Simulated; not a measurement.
# BeBH (triplet): one geometry, many settings at distance B1–Be2 = 2.895 Å

What do other methods and options give for BeBH (triplet) at this geometry, and how long do they take?

Program: an electronic-structure code, Gaussian basis. Level of theory: the settings change from run to run. These are calculated values, not measurements.

23 further runs of the same task are left out: 10 for a known fault of the program, 11 that didn't finish, 2 set aside as unsound or not needed.

**1. The geometry**

The geometry derives from a PBE0/def2-TZVP stationary point (not a proven minimum). One bond is set to the value named and the two fragments are kept rigid.

3 atoms, charge 0, spin multiplicity 3.

Atoms are counted from 1 here; the program's logs count them from 0.

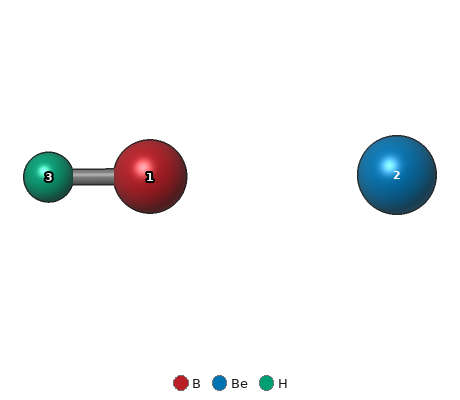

The structure; boron red, beryllium blue, hydrogen teal; atoms are numbered from 1 in the order of the file.

**2. CCSDT(Q)/cc-pVDZ**

File in.yaml:

```yaml
crystal:
  periodic: [false, false, false]
  atoms:
    - {symbol: B, position_ang: [0.000000, 0.000000, 0.568535]}
    - {symbol: Be, position_ang: [0.000000, 0.000000, -2.326465]}
    - {symbol: H, position_ang: [0.000000, 0.000000, 1.757930]}
basis:
  gaussian: {orbitals: cc-pVDZ}
magnetization: {spin_polarized: false, initial_magnetization: 2}
hamiltonian: {xc: {name: PBE0}}
correlation: {method: ccsdt_q, electrons: valence}
```

Run with:

```sh
$ dft run in.yaml --threads 1 --pin off --events-out ev --progress --plain --max-ram 2393MiB
```

Log:

```text
Functional definition: PBE0
  name "PBE0"
  cite "Adamo & Barone, J. Chem. Phys. 110, 6158 (1999) doi:10.1063/1.478522"
  cite "Perdew, Burke & Ernzerhof, Phys. Rev. Lett. 77, 3865 (1996) doi:10.1103/PhysRevLett.77.3865"
  parent pbe
  parameter a = 0.25
  parameter kappa = 0.804
  parameter beta = 0.06672455060314922
  exchange = (1 - a)*pbe_x(kappa = kappa, mu = beta*pi^2/3) + a*exact_x
  correlation = pbe_c(beta = beta)
577 factors; integrals over basis functions are off by at most 1.8e-7 eV
mean field evaluation 1: about -1082.9484 eV, gradient 1.3e1 eV
mean field evaluation 2: about -1082.9495 eV, gradient 1.3e1 eV
mean field evaluation 4: about -1084.3152 eV, gradient 5.2e0 eV
mean field evaluation 8: about -1084.6951 eV, gradient 1.7e-1 eV
mean field evaluation 16: about -1084.7022 eV, gradient 1.4e-3 eV
mean field evaluation 32: about -1084.6977 eV, gradient 2.4e-1 eV
mean field -1084.70223385 eV, -39.8620718563 hartree, gradient 1.7e-6 eV, S^2 2.000000; 4 other end points of the search recorded, 0 dependent functions left out
mean field evaluation 64: about -1080.1336 eV, gradient 3.8e-1 eV
mean field evaluation 96: about -1080.1464 eV, gradient 1.8e-1 eV
mean field evaluation 128: about -1079.1273 eV, gradient 1.7e-4 eV
1 core orbitals not correlated: weight in the atoms' cores, before any rotation towards them, 1.000 or more for the frozen orbitals, at most 0.000 for the correlated occupied ones
reference -1079.30395975 eV, -39.6636889424 hartree; 5, 3 occupied and 27, 29 virtual orbitals, 577 factors
second order -2.37716200 eV of doubles, -0.30495407 eV of singles
cycle   1  -3.15803751 eV  change   -4.7e-1 eV  update   8.7e-2
cycle   2  -3.46710405 eV  change   -3.1e-1 eV  update   4.8e-2
cycle   3  -3.58370797 eV  change   -1.2e-1 eV  update   2.7e-2
cycle   4  -3.58618038 eV  change   -2.5e-3 eV  update   1.2e-2
cycle   5  -3.59940532 eV  change   -1.3e-2 eV  update   8.0e-3
cycle   6  -3.60531793 eV  change   -5.9e-3 eV  update   4.8e-3
cycle   7  -3.60543500 eV  change   -1.2e-4 eV  update   3.2e-3
cycle   8  -3.60709688 eV  change   -1.7e-3 eV  update   2.1e-3
cycle   9  -3.60784329 eV  change   -7.5e-4 eV  update   1.4e-3
cycle  10  -3.60633044 eV  change    1.5e-3 eV  update   9.7e-4
cycle  11  -3.60660345 eV  change   -2.7e-4 eV  update   6.4e-4
cycle  12  -3.60677502 eV  change   -1.7e-4 eV  update   3.3e-4
cycle  13  -3.60705467 eV  change   -2.8e-4 eV  update   1.9e-4
cycle  14  -3.60725194 eV  change   -2.0e-4 eV  update   1.0e-4
cycle  15  -3.60728801 eV  change   -3.6e-5 eV  update   6.2e-5
cycle  16  -3.60729356 eV  change   -5.6e-6 eV  update   4.1e-5
cycle  17  -3.60729530 eV  change   -1.7e-6 eV  update   2.2e-5
cycle  18  -3.60729515 eV  change    1.6e-7 eV  update   1.4e-5
cycle  19  -3.60729829 eV  change   -3.1e-6 eV  update   7.2e-6
cycle  20  -3.60729956 eV  change   -1.3e-6 eV  update   4.3e-6
cycle  21  -3.60729891 eV  change    6.6e-7 eV  update   1.8e-6
cycle  22  -3.60729823 eV  change    6.7e-7 eV  update   9.7e-7
perturbative correction -0.00624675 eV, -0.0002295639 hartree
Total energy: -1082.91750474 eV, -39.7964842714 hartree
```

It took 8 s on 1 thread of Arm Neoverse V1, shared host.

From the report: correlation -3.6135 eV; T1 0.042; largest double amplitude 0.14. The orbitals are Kohn-Sham ones, so correlation energy and T1 don't compare with those on Hartree-Fock orbitals.

**3. CASSCF(2,9)/def2-SVP**

Edit in.yaml of step 2 so:

```diff
@@ -7,5 +7,4 @@
 basis:
-  gaussian: {orbitals: cc-pVDZ}
+  gaussian: {orbitals: def2-SVP, point_charges: [{charge: 1.00, position_ang: [2.781, 0.998, -0.014]}]}
 magnetization: {spin_polarized: false, initial_magnetization: 2}
-hamiltonian: {xc: {name: PBE0}}
-correlation: {method: ccsdt_q, electrons: valence}
+correlation: {active_space: {window: {electrons: 2, orbitals: 9}}}
```

Same command.

Log:

```text
Functional definition: HF
  name "HF"
  cite "Fock, Z. Phys. 61, 126 (1930) doi:10.1007/BF01340294"
  parent pbe
  exchange = exact_x
  correlation = 0
325 factors; integrals over basis functions are off by at most 1.1e-3 eV
mean field evaluation 1: about -1078.5049 eV, gradient 7.0e0 eV
mean field evaluation 2: about -1078.5109 eV, gradient 7.0e0 eV
mean field evaluation 4: about -1079.2849 eV, gradient 5.5e-1 eV
mean field evaluation 8: about -1079.2892 eV, gradient 1.2e-1 eV
mean field evaluation 16: about -1079.3093 eV, gradient 2.5e-1 eV
mean field evaluation 32: about -1079.2868 eV, gradient 7.4e-1 eV
mean field evaluation 64: about -1079.0232 eV, gradient 9.5e-1 eV
mean field evaluation 96: about -1078.5783 eV, gradient 1.1e0 eV
mean field evaluation 128: about -1078.7220 eV, gradient 9.4e-1 eV
mean field -1079.36640582 eV, -39.6659837929 hartree, gradient 2.4e-6 eV, S^2 2.000000; 16 other end points of the search recorded, 0 dependent functions left out
reference -1079.36640582 eV, -39.6659837929 hartree; 6, 4 occupied and 22, 24 virtual orbitals, 325 factors
state -1079.45106192 eV, -39.6690948474 hartree
the orbitals are reached from a further start. From the first start the search ends at -1079.42781971 eV, -39.6682407117 hartree
Total energy: -1079.45106192 eV, -39.6690948474 hartree
```

Wall time 2.3 s (1 thread of Arm Neoverse V1, shared host).

From the report: 81 determinants; active occupations 1.00, 1.00, 0.00, 0.00, 0.00, 0.00, 0.00, 0.00, 0.00.

**4. CCSDT(Q)/B on UHF/cc-pVDZ**

File in.yaml:

```yaml
crystal:
  periodic: [false, false, false]
  atoms:
    - {symbol: B, position_ang: [0.000000, 0.000000, 0.568535]}
    - {symbol: Be, position_ang: [0.000000, 0.000000, -2.326465]}
    - {symbol: H, position_ang: [0.000000, 0.000000, 1.757930]}
basis:
  gaussian: {orbitals: cc-pVDZ}
magnetization: {spin_polarized: true, initial_magnetization: 2}
correlation: {method: ccsdt_q_b, electrons: outside_noble_gas, diis_vectors: 1}
scf: {lower_state_search: off}
```

Launched as before.

Log:

```text
Functional definition: HF
  name "HF"
  cite "Fock, Z. Phys. 61, 126 (1930) doi:10.1007/BF01340294"
  parent pbe
  exchange = exact_x
  correlation = 0
these checks for a lower state are left out or cut short: stability, starts, cluster_reference, orbital_swaps, neighbouring_geometries, increment
577 factors; integrals over basis functions are off by at most 1.8e-7 eV
mean field evaluation 1: about -1078.8128 eV, gradient 6.7e0 eV
mean field evaluation 2: about -1078.8160 eV, gradient 6.7e0 eV
mean field evaluation 4: about -1079.9898 eV, gradient 1.6e0 eV
mean field evaluation 8: about -1080.1438 eV, gradient 2.1e-1 eV
mean field -1080.14797698 eV, -39.6947060035 hartree, gradient 7.8e-6 eV, S^2 2.241591; 0 other end points of the search recorded, 0 dependent functions left out
2 core orbitals not correlated: weight in the atoms' cores, before any rotation towards them, 1.000 or more for the frozen orbitals, at most 0.000 for the correlated occupied ones
reference -1080.14797698 eV, -39.6947060035 hartree; 4, 2 occupied and 27, 29 virtual orbitals, 577 factors
second order -1.72029573 eV of doubles, -0.00000000 eV of singles
cycle   1  -2.18403592 eV  change   -4.6e-1 eV  update   8.3e-2
cycle   2  -2.58302723 eV  change   -4.0e-1 eV  update   5.4e-2
cycle   3  -2.69835454 eV  change   -1.2e-1 eV  update   2.9e-2
cycle   4  -2.74365917 eV  change   -4.5e-2 eV  update   1.7e-2
cycle   5  -2.75310397 eV  change   -9.4e-3 eV  update   1.1e-2
cycle   6  -2.75620576 eV  change   -3.1e-3 eV  update   7.6e-3
cycle   7  -2.75590237 eV  change    3.0e-4 eV  update   5.8e-3
cycle   8  -2.75554164 eV  change    3.6e-4 eV  update   4.7e-3
cycle   9  -2.75496827 eV  change    5.7e-4 eV  update   4.1e-3
cycle  10  -2.75489424 eV  change    7.4e-5 eV  update   3.6e-3
cycle  11  -2.75484711 eV  change    4.7e-5 eV  update   3.2e-3
cycle  12  -2.75508299 eV  change   -2.4e-4 eV  update   2.9e-3
cycle  13  -2.75534254 eV  change   -2.6e-4 eV  update   2.6e-3
cycle  14  -2.75570909 eV  change   -3.7e-4 eV  update   2.4e-3
cycle  15  -2.75601213 eV  change   -3.0e-4 eV  update   2.2e-3
cycle  16  -2.75640477 eV  change   -3.9e-4 eV  update   1.9e-3
cycle  17  -2.75678385 eV  change   -3.8e-4 eV  update   1.8e-3
cycle  18  -2.75715454 eV  change   -3.7e-4 eV  update   1.7e-3
cycle  19  -2.75742881 eV  change   -2.7e-4 eV  update   1.5e-3
cycle  20  -2.75772536 eV  change   -3.0e-4 eV  update   1.3e-3
cycle  21  -2.75801673 eV  change   -2.9e-4 eV  update   1.2e-3
cycle  22  -2.75831036 eV  change   -2.9e-4 eV  update   1.1e-3
cycle  23  -2.75852219 eV  change   -2.1e-4 eV  update   1.1e-3
cycle  24  -2.75872687 eV  change   -2.0e-4 eV  update   9.4e-4
cycle  25  -2.75892332 eV  change   -2.0e-4 eV  update   8.3e-4
cycle  26  -2.75913470 eV  change   -2.1e-4 eV  update   7.7e-4
cycle  27  -2.75929419 eV  change   -1.6e-4 eV  update   7.3e-4
cycle  28  -2.75943528 eV  change   -1.4e-4 eV  update   6.6e-4
cycle  29  -2.75956315 eV  change   -1.3e-4 eV  update   5.7e-4
cycle  30  -2.75970605 eV  change   -1.4e-4 eV  update   5.2e-4
cycle  31  -2.75982384 eV  change   -1.2e-4 eV  update   4.9e-4
cycle  32  -2.75992337 eV  change   -1.0e-4 eV  update   4.6e-4
cycle  33  -2.76000664 eV  change   -8.3e-5 eV  update   4.0e-4
cycle  34  -2.76009959 eV  change   -9.3e-5 eV  update   3.5e-4
cycle  35  -2.76018351 eV  change   -8.4e-5 eV  update   3.3e-4
cycle  36  -2.76025527 eV  change   -7.2e-5 eV  update   3.1e-4
cycle  37  -2.76031071 eV  change   -5.5e-5 eV  update   2.8e-4
cycle  38  -2.76037028 eV  change   -6.0e-5 eV  update   2.4e-4
cycle  39  -2.76042763 eV  change   -5.7e-5 eV  update   2.2e-4
cycle  40  -2.76047964 eV  change   -5.2e-5 eV  update   2.1e-4
cycle  41  -2.76051769 eV  change   -3.8e-5 eV  update   2.0e-4
cycle  42  -2.76055617 eV  change   -3.8e-5 eV  update   1.7e-4
cycle  43  -2.76059394 eV  change   -3.8e-5 eV  update   1.5e-4
cycle  44  -2.76063104 eV  change   -3.7e-5 eV  update   1.4e-4
cycle  45  -2.76065804 eV  change   -2.7e-5 eV  update   1.4e-4
cycle  46  -2.76068332 eV  change   -2.5e-5 eV  update   1.2e-4
cycle  47  -2.76070774 eV  change   -2.4e-5 eV  update   1.0e-4
cycle  48  -2.76073339 eV  change   -2.6e-5 eV  update   9.7e-5
cycle  49  -2.76075295 eV  change   -2.0e-5 eV  update   9.3e-5
cycle  50  -2.76077003 eV  change   -1.7e-5 eV  update   8.4e-5
cycle  51  -2.76078578 eV  change   -1.6e-5 eV  update   7.3e-5
cycle  52  -2.76080296 eV  change   -1.7e-5 eV  update   6.6e-5
cycle  53  -2.76081719 eV  change   -1.4e-5 eV  update   6.3e-5
cycle  54  -2.76082899 eV  change   -1.2e-5 eV  update   5.9e-5
cycle  55  -2.76083933 eV  change   -1.0e-5 eV  update   5.1e-5
cycle  56  -2.76085055 eV  change   -1.1e-5 eV  update   4.5e-5
cycle  57  -2.76086073 eV  change   -1.0e-5 eV  update   4.3e-5
cycle  58  -2.76086907 eV  change   -8.3e-6 eV  update   4.1e-5
cycle  59  -2.76087598 eV  change   -6.9e-6 eV  update   3.6e-5
cycle  60  -2.76088334 eV  change   -7.4e-6 eV  update   3.1e-5
cycle  61  -2.76089031 eV  change   -7.0e-6 eV  update   2.9e-5
cycle  62  -2.76089642 eV  change   -6.1e-6 eV  update   2.8e-5
cycle  63  -2.76090114 eV  change   -4.7e-6 eV  update   2.5e-5
cycle  64  -2.76090585 eV  change   -4.7e-6 eV  update   2.2e-5
cycle  65  -2.76091067 eV  change   -4.8e-6 eV  update   2.0e-5
cycle  66  -2.76091504 eV  change   -4.4e-6 eV  update   1.9e-5
cycle  67  -2.76091841 eV  change   -3.4e-6 eV  update   1.8e-5
cycle  68  -2.76092152 eV  change   -3.1e-6 eV  update   1.5e-5
cycle  69  -2.76092467 eV  change   -3.2e-6 eV  update   1.4e-5
cycle  70  -2.76092775 eV  change   -3.1e-6 eV  update   1.3e-5
cycle  71  -2.76093013 eV  change   -2.4e-6 eV  update   1.2e-5
cycle  72  -2.76093221 eV  change   -2.1e-6 eV  update   1.1e-5
cycle  73  -2.76093437 eV  change   -2.2e-6 eV  update   9.4e-6
cycle  74  -2.76093653 eV  change   -2.2e-6 eV  update   8.8e-6
cycle  75  -2.76093824 eV  change   -1.7e-6 eV  update   8.5e-6
cycle  76  -2.76093968 eV  change   -1.4e-6 eV  update   7.6e-6
cycle  77  -2.76094114 eV  change   -1.5e-6 eV  update   6.6e-6
cycle  78  -2.76094258 eV  change   -1.4e-6 eV  update   6.0e-6
cycle  79  -2.76094379 eV  change   -1.2e-6 eV  update   5.8e-6
cycle  80  -2.76094481 eV  change   -1.0e-6 eV  update   5.3e-6
cycle  81  -2.76094571 eV  change   -9.0e-7 eV  update   4.6e-6
cycle  82  -2.76094672 eV  change   -1.0e-6 eV  update   4.1e-6
cycle  83  -2.76094758 eV  change   -8.5e-7 eV  update   3.9e-6
cycle  84  -2.76094830 eV  change   -7.2e-7 eV  update   3.7e-6
cycle  85  -2.76094891 eV  change   -6.2e-7 eV  update   3.3e-6
cycle  86  -2.76094959 eV  change   -6.7e-7 eV  update   2.8e-6
cycle  87  -2.76095020 eV  change   -6.1e-7 eV  update   2.6e-6
cycle  88  -2.76095074 eV  change   -5.4e-7 eV  update   2.6e-6
cycle  89  -2.76095117 eV  change   -4.4e-7 eV  update   2.3e-6
cycle  90  -2.76095160 eV  change   -4.3e-7 eV  update   1.9e-6
cycle  91  -2.76095204 eV  change   -4.3e-7 eV  update   1.8e-6
cycle  92  -2.76095241 eV  change   -3.8e-7 eV  update   1.8e-6
cycle  93  -2.76095270 eV  change   -2.8e-7 eV  update   1.6e-6
cycle  94  -2.76095297 eV  change   -2.7e-7 eV  update   1.4e-6
cycle  95  -2.76095332 eV  change   -3.5e-7 eV  update   1.2e-6
cycle  96  -2.76095355 eV  change   -2.3e-7 eV  update   1.2e-6
cycle   1  -2.76095394 eV  update   9.8e-7
cycle   2  -2.76095414 eV  change   -2.0e-7 eV  update   8.3e-7
cycle   3  -2.76095434 eV  change   -2.0e-7 eV  update   7.9e-7
cycle   4  -2.76095449 eV  change   -1.5e-7 eV  update   7.8e-7
cycle   5  -2.76095462 eV  change   -1.3e-7 eV  update   6.9e-7
cycle   6  -2.76095475 eV  change   -1.3e-7 eV  update   5.7e-7
cycle   7  -2.76095489 eV  change   -1.4e-7 eV  update   5.3e-7
cycle   8  -2.76095500 eV  change   -1.1e-7 eV  update   5.3e-7
cycle   9  -2.76095508 eV  change   -8.5e-8 eV  update   4.8e-7
cycle  10  -2.76095517 eV  change   -8.3e-8 eV  update   4.0e-7
cycle  11  -2.76095526 eV  change   -9.2e-8 eV  update   3.6e-7
cycle  12  -2.76095534 eV  change   -8.2e-8 eV  update   3.5e-7
cycle  13  -2.76095540 eV  change   -6.0e-8 eV  update   3.4e-7
cycle  14  -2.76095545 eV  change   -5.5e-8 eV  update   2.9e-7
cycle  15  -2.76095551 eV  change   -6.0e-8 eV  update   2.5e-7
perturbative correction -0.00394407 eV, -0.0001449419 hartree
Total energy: -1082.91287657 eV, -39.7963141892 hartree
Checks for a lower state left out: stability, starts, cluster_reference, orbital_swaps, neighbouring_geometries, increment
```

It took 18 s on 1 thread of Arm Neoverse V1, shared host.

From the report: ⟨S²⟩ of the determinant 2.242 (pure triplet: 2.00); correlation -2.7649 eV; T1 0.062; largest double amplitude 0.13.

(Part 1 of 2 ends here.)
